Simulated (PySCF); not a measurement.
# 1,3-Dioxane (C4H8O2): electronic excitations at several levels of theory, part 2 of 2

PySCF 2.14.0. Atoms count from 0. Earlier steps stand in the parts before.

**6. TDDFT and polarisability: B3LYP/def2-SVPD**

The job: settings as JSON, then the geometry in Å.

```
{"job": {"kind": "uv", "xc": "B3LYP", "basis": "def2-SVPD", "ip": true}, "charge": 0, "multiplicity": 1}
C     -1.072379     0.534056    -0.171350
C      0.261535     1.259736    -0.070709
O      1.270258     0.523849    -0.720580
C      1.365903    -0.766560    -0.212204
O      0.195206    -1.500379    -0.362458
C     -0.883433    -0.896010     0.311233
H     -1.397268     0.519767    -1.223982
H     -1.846136     1.050904     0.418656
H      0.227254     2.251756    -0.543597
H      0.530334     1.405417     0.997870
H      1.642888    -0.722295     0.868481
H      2.153501    -1.284858    -0.776303
H     -1.771440    -1.516053     0.121627
H     -0.695637    -0.903148     1.406548
```

Method: TDDFT B3LYP/def2-SVPD, vertical, gas phase, core orbitals frozen in the response.

Output:

```text
coarse grid: 11480 points
cycle   1  E = -307.2908123596  dE =  8.083e-01  |g| = 7.438e-01  |ddm| = 5.321e+00
cycle   2  E = -307.1366673818  dE =  1.541e-01  |g| = 1.175e+00  |ddm| = 2.087e+00
cycle   3  E = -307.3947726171  dE = -2.581e-01  |g| = 8.963e-02  |ddm| = 1.325e+00
cycle   4  E = -307.3961811545  dE = -1.409e-03  |g| = 3.392e-02  |ddm| = 1.704e-01
cycle   5  E = -307.3964491489  dE = -2.680e-04  |g| = 9.044e-03  |ddm| = 5.657e-02
cycle   6  E = -307.3964677474  dE = -1.860e-05  |g| = 1.113e-03  |ddm| = 1.629e-02
cycle   7  E = -307.3964680157  dE = -2.683e-07  |g| = 4.101e-04  |ddm| = 2.392e-03
final grid: 110224 points
cycle   8  E = -307.4643268608  dE = -4.943e-05  |g| = 5.377e-03  |ddm| = 1.079e-01
cycle   9  E = -307.4643207457  dE =  6.115e-06  |g| = 7.864e-03  |ddm| = 1.439e-02
cycle  10  E = -307.4643329268  dE = -1.218e-05  |g| = 6.167e-04  |ddm| = 8.293e-03
cycle  11  E = -307.4643330045  dE = -7.763e-08  |g| = 2.238e-04  |ddm| = 1.077e-03
cycle  12  E = -307.4643330153  dE = -1.081e-08  |g| = 4.818e-05  |ddm| = 3.470e-04
cycle  13  E = -307.4643330157  dE = -4.399e-10  |g| = 1.771e-05  |ddm| = 1.058e-04
converged SCF energy = -307.4643330157

Static polarisability (au): isotropic 55.924, principal 51.457 56.504 59.810

Singlet excitations
state   eV       nm        f      main configurations
  1   7.0775    175.2   0.00000   H->L 0.97
  2   7.2458    171.1   0.02450   H-1->L 0.96
  3   7.6546    162.0   0.00082   H->L+1 0.96
  4   7.8215    158.5   0.08881   H-1->L+1 0.84, H->L+2 0.11
  5   7.8284    158.4   0.01796   H->L+2 0.85, H-1->L+1 0.12
  6   7.8553    157.8   0.00523   H->L+3 0.94
  7   7.9457    156.0   0.01216   H-1->L+2 0.92
  8   7.9954    155.1   0.07063   H-1->L+3 0.96
  9   8.3380    148.7   0.01345   H->L+4 0.95
 10   8.4359    147.0   0.00205   H-1->L+4 0.89

Triplet excitations (Tamm-Dancoff, eV): 6.9716 7.0626 7.5876 7.6425
Vertical ionisation energy (delta-SCF) = 9.8768 eV
```

Wall time 88 s (1 thread of Arm Neoverse V1, shared host); peak memory 0.74 GiB.

Key values: HOMO -7.54 eV, LUMO 0.43 eV; lowest singlet 7.08 eV.

**7. Excited states and response: PBE0/def2-SVPD**

Settings changed since step 6:

```diff
@@ -1,2 +1,2 @@
-{"job": {"kind": "uv", "xc": "B3LYP", "basis": "def2-SVPD", "ip": true}, "charge": 0, "multiplicity": 1}
+{"job": {"kind": "uv", "xc": "PBE0", "basis": "def2-SVPD", "ip": true}, "charge": 0, "multiplicity": 1}
 C     -1.072379     0.534056    -0.171350
```

Method: TDDFT PBE0/def2-SVPD, vertical, gas phase, core orbitals frozen in the response.

Output:

```text
coarse grid: 11480 points
cycle   1  E = -306.9745997373  dE =  8.382e-01  |g| = 6.702e-01  |ddm| = 4.936e+00
cycle   2  E = -306.8860681176  dE =  8.853e-02  |g| = 9.688e-01  |ddm| = 1.836e+00
cycle   3  E = -307.0601172134  dE = -1.740e-01  |g| = 7.141e-02  |ddm| = 1.120e+00
cycle   4  E = -307.0609898758  dE = -8.727e-04  |g| = 2.683e-02  |ddm| = 1.257e-01
cycle   5  E = -307.0611576795  dE = -1.678e-04  |g| = 6.747e-03  |ddm| = 4.592e-02
cycle   6  E = -307.0611680381  dE = -1.036e-05  |g| = 8.185e-04  |ddm| = 1.202e-02
cycle   7  E = -307.0611681798  dE = -1.416e-07  |g| = 3.099e-04  |ddm| = 1.845e-03
final grid: 110224 points
cycle   8  E = -307.1177180258  dE = -3.527e-05  |g| = 1.212e-02  |ddm| = 1.109e-01
cycle   9  E = -307.1176888754  dE =  2.915e-05  |g| = 1.755e-02  |ddm| = 2.997e-02
cycle  10  E = -307.1177460064  dE = -5.713e-05  |g| = 8.992e-04  |ddm| = 1.811e-02
cycle  11  E = -307.1177462038  dE = -1.974e-07  |g| = 2.073e-04  |ddm| = 1.513e-03
cycle  12  E = -307.1177462130  dE = -9.267e-09  |g| = 5.088e-05  |ddm| = 4.214e-04
cycle  13  E = -307.1177462136  dE = -5.482e-10  |g| = 1.410e-05  |ddm| = 1.293e-04
converged SCF energy = -307.1177462136

Static polarisability (au): isotropic 55.309, principal 50.793 55.953 59.183

Singlet excitations
state   eV       nm        f      main configurations
  1   7.3811    168.0   0.00002   H->L 0.96
  2   7.5085    165.1   0.02641   H-1->L 0.94
  3   7.9774    155.4   0.00054   H->L+1 0.94
  4   8.0997    153.1   0.11109   H-1->L+1 0.95
  5   8.1536    152.1   0.00494   H->L+2 0.94
  6   8.1632    151.9   0.00399   H->L+3 0.87
  7   8.2350    150.6   0.01338   H-1->L+2 0.85
  8   8.2652    150.0   0.07155   H-1->L+3 0.94
  9   8.5834    144.4   0.01314   H->L+4 0.91
 10   8.6581    143.2   0.00410   H-1->L+4 0.89

Triplet excitations (Tamm-Dancoff, eV): 7.2544 7.2718 7.8667 7.8850
Vertical ionisation energy (delta-SCF) = 9.8904 eV
```

It took 99 s on 1 thread of Arm Neoverse V1, shared host; peak memory 0.74 GiB.

Key values: HOMO -7.78 eV, LUMO 0.73 eV; lowest singlet 7.38 eV.

**8. TDDFT and polarisability: BHandHLYP/def2-SVPD**

Settings changed since step 7:

```diff
@@ -1,2 +1,2 @@
-{"job": {"kind": "uv", "xc": "PBE0", "basis": "def2-SVPD", "ip": true}, "charge": 0, "multiplicity": 1}
+{"job": {"kind": "uv", "xc": "BHandHLYP", "basis": "def2-SVPD", "ip": true}, "charge": 0, "multiplicity": 1}
 C     -1.072379     0.534056    -0.171350
```

With the program's defaults for keys left out, this is: TDDFT BHandHLYP/def2-SVPD, vertical, gas phase, core orbitals frozen in the response.

Output:

```text
coarse grid: 11480 points
cycle   1  E = -307.1468741260  dE =  1.015e+00  |g| = 6.837e-01  |ddm| = 4.924e+00
cycle   2  E = -307.1435302362  dE =  3.344e-03  |g| = 7.290e-01  |ddm| = 1.586e+00
cycle   3  E = -307.2385134436  dE = -9.498e-02  |g| = 5.723e-02  |ddm| = 8.496e-01
cycle   4  E = -307.2391041536  dE = -5.907e-04  |g| = 2.153e-02  |ddm| = 9.109e-02
cycle   5  E = -307.2392128102  dE = -1.087e-04  |g| = 4.449e-03  |ddm| = 4.068e-02
cycle   6  E = -307.2392178714  dE = -5.061e-06  |g| = 4.196e-04  |ddm| = 7.966e-03
final grid: 110224 points
cycle   7  E = -307.2839449067  dE = -2.229e-05  |g| = 2.457e-03  |ddm| = 6.399e-02
cycle   8  E = -307.2839452550  dE = -3.483e-07  |g| = 2.288e-03  |ddm| = 7.300e-03
cycle   9  E = -307.2839463481  dE = -1.093e-06  |g| = 2.233e-04  |ddm| = 2.880e-03
cycle  10  E = -307.2839463553  dE = -7.287e-09  |g| = 1.426e-04  |ddm| = 4.875e-04
cycle  11  E = -307.2839463598  dE = -4.410e-09  |g| = 1.497e-05  |ddm| = 1.813e-04
cycle  12  E = -307.2839463598  dE = -5.798e-11  |g| = 4.038e-06  |ddm| = 3.658e-05
converged SCF energy = -307.2839463598

Static polarisability (au): isotropic 53.455, principal 49.090 54.050 57.226

Singlet excitations
state   eV       nm        f      main configurations
  1   8.1795    151.6   0.00073   H->L 0.89
  2   8.2976    149.4   0.03443   H-1->L 0.81
  3   8.7949    141.0   0.00010   H->L+1 0.77, H->L+3 0.14
  4   8.8973    139.4   0.09926   H-1->L+1 0.84
  5   8.9280    138.9   0.00190   H->L+3 0.52, H-1->L+2 0.14, H-1->L+4 0.11
  6   8.9964    137.8   0.00674   H->L+2 0.81
  7   9.0379    137.2   0.10597   H-1->L+3 0.78
  8   9.0408    137.1   0.01178   H-1->L+2 0.52, H->L+3 0.17, H->L+1 0.13
  9   9.3675    132.4   0.00507   H->L+4 0.69
 10   9.4511    131.2   0.00982   H-1->L+4 0.68, H->L+3 0.08

Triplet excitations (Tamm-Dancoff, eV): 8.0228 8.0385 8.6434 8.6453
Vertical ionisation energy (delta-SCF) = 10.1991 eV
```

Wall time 1.7 min (1 thread of Arm Neoverse V1, shared host); peak memory 0.74 GiB.

This run: HOMO -9.32 eV, LUMO 1.18 eV; lowest singlet 8.18 eV.

**9. Comparing the runs: electronic excitations**

Excitations and ground-state properties, with basis size and wall time:

```csv
run,lowest singlet (eV),brightest (eV),f,gap (eV),α (Å³),μ (D),functions,time
HF/def2-SVPD,9.64,10.39,0.239,14.37,7.57,2.29,190,23 s
LDA/def2-SVPD,6.40,7.10,0.120,6.35,8.71,2.01,190,95 s
PBE/def2-SVPD,6.29,7.07,0.102,6.24,8.61,1.94,190,3.1 min
B3LYP/def2-SVPD,7.08,7.82,0.089,7.97,8.29,2.07,190,88 s
PBE0/def2-SVPD,7.38,8.10,0.111,8.51,8.20,2.06,190,99 s
BHandHLYP/def2-SVPD,8.18,9.04,0.106,10.50,7.92,2.19,190,1.7 min
```

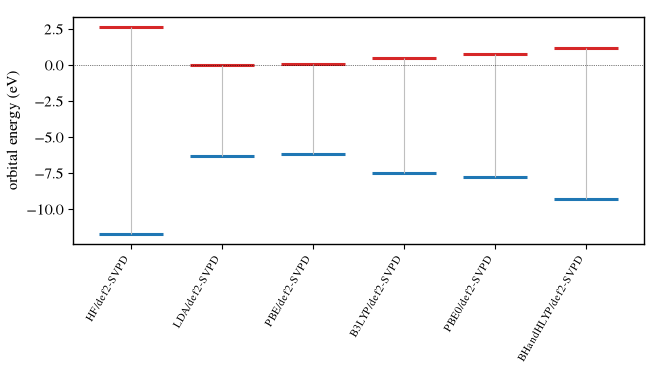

HOMO (blue) and LUMO (red) run by run.

Measured dipole: 2.06 D (gas; NIST CCCBDB Release 22 (SRD 101), experimental dipoles).

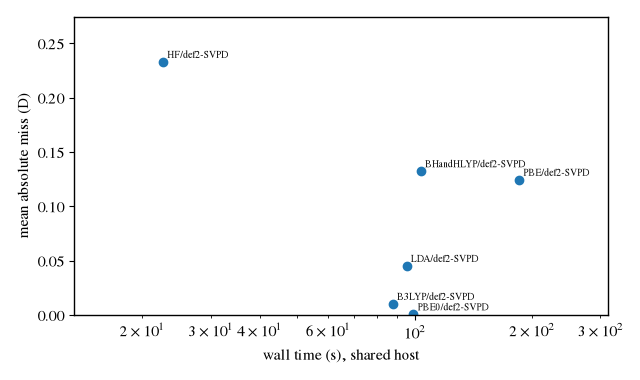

Cost against miss for the measured dipole.

**10. Summary of results**

The summary covers parts 1 to 2.

| quantity | value |
| --- | --- |
| point group | Cs |
| rotational constants (main isotopes) | 5.06, 4.87, 2.79 GHz |
| lowest singlet (HF/def2-SVPD) | 9.64 eV (129 nm), f = 0.052 |
| brightest single state of those computed | state 6, 10.39 eV, f = 0.239 |
| lowest triplet | 9.02 eV |
| range of the lowest singlet | 6.29 to 9.64 eV |

**Reading.** Single values in the summary come from the first run of each kind that ended normally (HF/def2-SVPD), which need not be the best level. The start was shaken at random, so part of the energy gained undoes that. The optimisation took 7 steps and gained 1.018 eV; among the close pairs (by a distance rule), C3–O4 changed most, from 1.521 to 1.390 Å. No frequency check was run at this level, so the end point may be a saddle. The first singlet state (HOMO−1→LUMO 0.54, HOMO→LUMO 0.10) lies at 9.64 eV and is bright; of the 10 states computed, the strongest absorption comes from state 6 at 10.39 eV. The lowest triplet lies 0.63 eV below the lowest singlet (triplets in Tamm-Dancoff, singlets in full TDDFT). The dipole moment, 2.29 D, compares with 2.06 D measured (one conformer here). The lowest singlet runs from 6.29 eV (PBE/def2-SVPD) to 9.64 eV (HF/def2-SVPD), while the orbital gap spans 6.24 to 14.37 eV. The lowest state need not be the same one in every run. The runs solved for a few states only, so the brightest column depends on that window. For the measured dipole, PBE0/def2-SVPD misses least (0.00 D, 99 s) and HF/def2-SVPD most (0.23 D, 23 s). One molecule ranks no method: errors cancel, and vibration and temperature are missing from all runs.
